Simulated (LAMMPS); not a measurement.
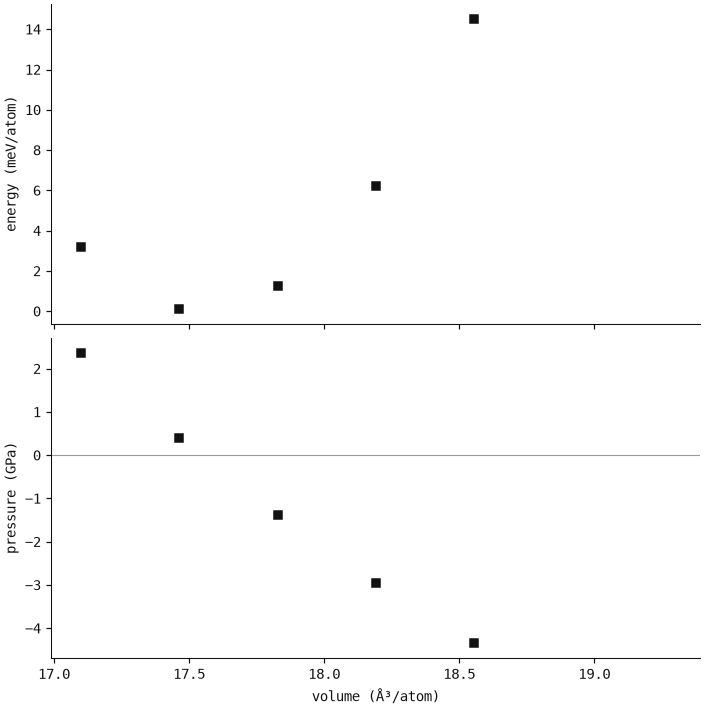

Plotted: energy and pressure against volume for Ga, space group P2_1/m (No. 11).

Cell as given: a = 2.778 Å, b = 3.282 Å, c = 4.210 Å, α = 90.00°, β = 108.61°, γ = 90.00°; 2 atoms.

Method: interatomic potential or force field; energies at scaled volumes of the given cell, shape and fractions fixed unless a setting frees them, counted from the fit's minimum, third-order Birch-Murnaghan fit (LAMMPS 22 Jul 2025 update 4).

- method: analytic-bond-order
- potentials: GaAs.bop.table

The points at volume 18.92 Å³/atom and 19.28 Å³/atom are left out of the plot. What values does the calculation give there?

```csv
volume (Å³/atom),energy (meV/atom),pressure (GPa)
18.92,25.83,-5.58
19.28,39.74,-6.64
```

Limits of the calculation: shape and atomic fractions are frozen while scaling, which makes layered, chain and framework solids too stiff.

A run of the LAMMPS calculation behind this needed 0.21 s (wall time) on one thread of Intel Xeon 6975P-C (Granite Rapids). The command was `lmp -in in.lammps -log none -nocite`. The host was shared, so the time is rough.
